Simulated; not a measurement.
# The cluster Sr₂O₂− (doublet): one molecule under many settings

Aim: run the cluster Sr₂O₂− (doublet) under a spread of inputs, and see what each costs and gives.

The runs use an electronic-structure code, Gaussian basis; the settings change from run to run.

2 further runs of the same task are left out: 2 set aside as unsound or not needed.

## Step 1: The geometry

The geometry comes from an earlier relaxation with r2SCAN-D4 in a triple-zeta def2 set; it is a stationary point. Sr takes a core potential in def2 sets; no spin-orbit term is included.

4 atoms, charge -1, spin multiplicity 2.

Atoms are counted from 1 here; the program's logs count them from 0.

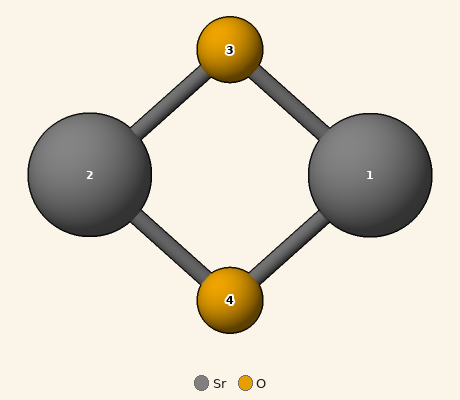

The structure; strontium grey, oxygen amber; atoms are numbered from 1 in the order of the file.

## Step 2: r2SCANh/ANO-RCC-VTZP

Options: charge -2, multiplicity 1, coordinates scaled by 1.12.

in.yaml reads:

```yaml
crystal:
  periodic: [false, false, false]
  atoms:
    - {symbol: Sr, position_ang: [0.583873, -1.715344, -0.245603]}
    - {symbol: Sr, position_ang: [-0.583785, 1.715325, 0.246023]}
    - {symbol: O, position_ang: [1.469637, 0.565784, -0.457532]}
    - {symbol: O, position_ang: [-1.469725, -0.565776, 0.457124]}
basis:
  gaussian: {orbitals: ANO-RCC-VTZP}
total_charge: -2
hamiltonian: {xc: {name: r2SCANh}}
scf: {omitted_lower_state_checks: [starts]}
output: {forces: true}
```

Command:

```
$ dft run in.yaml --threads 2 --pin off --events-out ev --progress --plain --max-ram 4352MiB
```

The program printed:

```text
Functional definition: r2SCANh
  name "r2SCANh"
  cite "Bursch, Neugebauer, Ehlert & Grimme, J. Chem. Phys. 156, 134105 (2022) doi:10.1063/5.0086040"
  cite "Furness, Kaplan, Ning, Perdew & Sun, J. Phys. Chem. Lett. 11, 8208 (2020) doi:10.1021/acs.jpclett.0c02405"
  cite "Furness, Kaplan, Ning, Perdew & Sun, J. Phys. Chem. Lett. 11, 9248 (2020) doi:10.1021/acs.jpclett.0c03077"
  parent r2scan
  parameter a = 0.1
  parameter k0 = 0.174
  parameter k1 = 0.065
  parameter a1 = 4.9479
  exchange = (1 - a)*r2scan_x(k0 = k0, k1 = k1, a1 = a1) + a*exact_x
  correlation = r2scan_c
these checks for a lower state are left out or cut short: starts
1366 factors; their error is unknown
mean field evaluation 1: about -177050.1839 eV, gradient 1.5e2 eV
mean field evaluation 2: about -176944.9737 eV, gradient 2.9e2 eV
mean field evaluation 4: about -177115.2562 eV, gradient 2.3e1 eV
mean field evaluation 8: about -177116.8912 eV, gradient 2.5e0 eV
mean field evaluation 16: about -177117.1269 eV, gradient 1.8e-3 eV
mean field -177117.12687909 eV, -6508.9343585060 hartree, gradient 2.9e-5 eV, S^2 0.000000; 0 other end points of the search recorded, 0 dependent functions left out
the calculation of the forces begins
reference -177117.12689063 eV, -6508.9343589302 hartree; 47, 47 occupied and 107, 107 virtual orbitals, 1366 factors
Total energy: -177117.12689063 eV, -6508.9343589302 hartree
Relativity: scalar
Atom 0 at     0.583873    -1.715344    -0.245603 Å, force    -0.878331     2.580123     0.368926 eV/Å
Atom 1 at    -0.583785     1.715325     0.246023 Å, force     0.878020    -2.580082    -0.370558 eV/Å
Atom 2 at     1.469637     0.565784    -0.457532 Å, force    -1.662230    -0.639968     0.518109 eV/Å
Atom 3 at    -1.469725    -0.565776     0.457124 Å, force     1.662541     0.639926    -0.516478 eV/Å
Dipole moment:    -0.000067    -0.000053    -0.000068 e Å
Checks for a lower state left out: starts
```

Wall time 18 s (2 threads of Arm Neoverse V2, shared host); peak memory 0.62 GiB.

Largest force 2.750 eV/Å.

## Step 3: r2SCANh/def2-mTZVP

This run has D3(BJ) dispersion.

in.yaml reads:

```yaml
crystal:
  periodic: [false, false, false]
  atoms:
    - {symbol: Sr, position_ang: [0.521315, -1.531557, -0.219289]}
    - {symbol: Sr, position_ang: [-0.521237, 1.531540, 0.219663]}
    - {symbol: O, position_ang: [1.312176, 0.505164, -0.408511]}
    - {symbol: O, position_ang: [-1.312254, -0.505157, 0.408146]}
basis:
  gaussian: {orbitals: def2-mTZVP}
total_charge: -1
magnetization: {spin_polarized: true, initial_magnetization: 1}
hamiltonian: {xc: {name: r2SCANh}, dispersion: d3bj}
scf: {omitted_lower_state_checks: [starts]}
```

Launched as before.

The program printed:

```text
Warning: the engine holds no damping parameters fitted to this dispersion correction and functional, so the run takes those fitted to r2scanh beside the three-body term, which d3bj leaves out (hamiltonian.dispersion, under Limitations)
Functional definition: r2SCANh
  name "r2SCANh"
  cite "Bursch, Neugebauer, Ehlert & Grimme, J. Chem. Phys. 156, 134105 (2022) doi:10.1063/5.0086040"
  cite "Furness, Kaplan, Ning, Perdew & Sun, J. Phys. Chem. Lett. 11, 8208 (2020) doi:10.1021/acs.jpclett.0c02405"
  cite "Furness, Kaplan, Ning, Perdew & Sun, J. Phys. Chem. Lett. 11, 9248 (2020) doi:10.1021/acs.jpclett.0c03077"
  parent r2scan
  parameter a = 0.1
  parameter k0 = 0.174
  parameter k1 = 0.065
  parameter a1 = 4.9479
  exchange = (1 - a)*r2scan_x(k0 = k0, k1 = k1, a1 = a1) + a*exact_x
  correlation = r2scan_c
these checks for a lower state are left out or cut short: starts
930 factors; their error is unknown
mean field evaluation 1: about -5761.5837 eV, gradient 3.8e1 eV
mean field evaluation 2: about -5284.0634 eV, gradient 1.6e2 eV
mean field evaluation 4: about -5766.1373 eV, gradient 2.3e1 eV
mean field evaluation 8: about -5768.3694 eV, gradient 1.7e-1 eV
mean field evaluation 16: about -5768.3826 eV, gradient 1.1e-3 eV
mean field -5768.38262594 eV, -211.9841515532 hartree, gradient 1.5e-5 eV, S^2 0.756336; 0 other end points of the search recorded, 0 dependent functions left out
reference -5768.38267588 eV, -211.9841533883 hartree; 19, 18 occupied and 95, 96 virtual orbitals, 930 factors
Total energy: -5768.40465825 eV, -211.9849612255 hartree
Checks for a lower state left out: starts
```

It took 7.5 s on 2 threads of Arm Neoverse V2, shared host.

⟨S²⟩ 0.756.

## Step 4: BLYP/def2-TZVP

This run has charge 0, multiplicity 1, unrestricted orbitals, atoms shaken by 0.03 Å, D3(BJ) with three-body dispersion.

in.yaml reads:

```yaml
crystal:
  periodic: [false, false, false]
  atoms:
    - {symbol: Sr, position_ang: [0.550967, -1.542141, -0.249889]}
    - {symbol: Sr, position_ang: [-0.544651, 1.590323, 0.174489]}
    - {symbol: O, position_ang: [1.344812, 0.493750, -0.420131]}
    - {symbol: O, position_ang: [-1.289010, -0.504436, 0.383815]}
basis:
  gaussian: {orbitals: def2-TZVP}
magnetization: {spin_polarized: true, initial_magnetization: 0}
hamiltonian: {xc: {name: BLYP}, dispersion: d3bjatm}
scf: {omitted_lower_state_checks: [starts]}
output: {forces: true}
```

The command is unchanged.

The program printed:

```text
Functional definition: BLYP
  name "BLYP"
  cite "Becke, Phys. Rev. A 38, 3098 (1988) doi:10.1103/PhysRevA.38.3098"
  cite "Lee, Yang & Parr, Phys. Rev. B 37, 785 (1988) doi:10.1103/PhysRevB.37.785"
  parameter beta = 0.0042
  parameter a = 0.04918
  parameter b = 0.132
  parameter c = 0.2533
  parameter d = 0.349
  exchange = b88_x(beta = beta)
  correlation = lyp_c(a = a, b = b, c = c, d = d)
these checks for a lower state are left out or cut short: starts
928 factors; their error is unknown
mean field evaluation 1: about -5734.2174 eV, gradient 9.4e1 eV
mean field evaluation 2: about -5208.6114 eV, gradient 2.1e2 eV
mean field evaluation 4: about -5765.3066 eV, gradient 2.8e1 eV
mean field evaluation 8: about -5768.2302 eV, gradient 3.6e-1 eV
mean field evaluation 16: about -5768.2318 eV, gradient 8.7e-5 eV
mean field -5768.23182445 eV, -211.9786097007 hartree, gradient 2.8e-5 eV, S^2 0.000000; 0 other end points of the search recorded, 0 dependent functions left out
the calculation of the forces begins
reference -5768.23210658 eV, -211.9786200686 hartree; 18, 18 occupied and 110, 110 virtual orbitals, 928 factors
Total energy: -5768.41855409 eV, -211.9854718884 hartree
Atom 0 at     0.550967    -1.542141    -0.249889 Å, force    -0.095217     0.221619     0.080342 eV/Å
Atom 1 at    -0.544651     1.590323     0.174489 Å, force     0.454885    -0.967829    -0.111261 eV/Å
Atom 2 at     1.344812     0.493750    -0.420131 Å, force    -0.429445     0.355246     0.093158 eV/Å
Atom 3 at    -1.289010    -0.504436     0.383815 Å, force     0.069776     0.390964    -0.062239 eV/Å
Dipole moment:    -0.055342     0.078631    -0.027575 e Å
Checks for a lower state left out: starts
```

Run time: 3.6 s. Hardware: 2 threads of Arm Neoverse V2, shared host.

Largest force 1.075 eV/Å, dipole 0.48 D, ⟨S²⟩ 0.000.

## Step 5: All runs side by side

```tsv
level	charge	multiplicity	geometry	functions	energy (eV)	time
r2SCANh/ANO-RCC-VTZP	-2	1	scaled	154	-177117.127	18 s
r2SCANh/def2-mTZVP	-1	2	relaxed	114	-5768.405	7.5 s
BLYP/def2-TZVP	0	1	shaken	128	-5768.419	3.6 s
```

## Step 6: What came out

| quantity | value |
| --- | --- |
| runs | 3 |
| quickest | BLYP/def2-TZVP, 3.6 s |
| slowest | r2SCANh/ANO-RCC-VTZP, 18 s |

In words: The runs differ in state or geometry as well as level, so their energies can't be set against each other. Run time spans a factor of 5, from BLYP/def2-TZVP to r2SCANh/ANO-RCC-VTZP. The jobs differ in tasks and options as well as level.
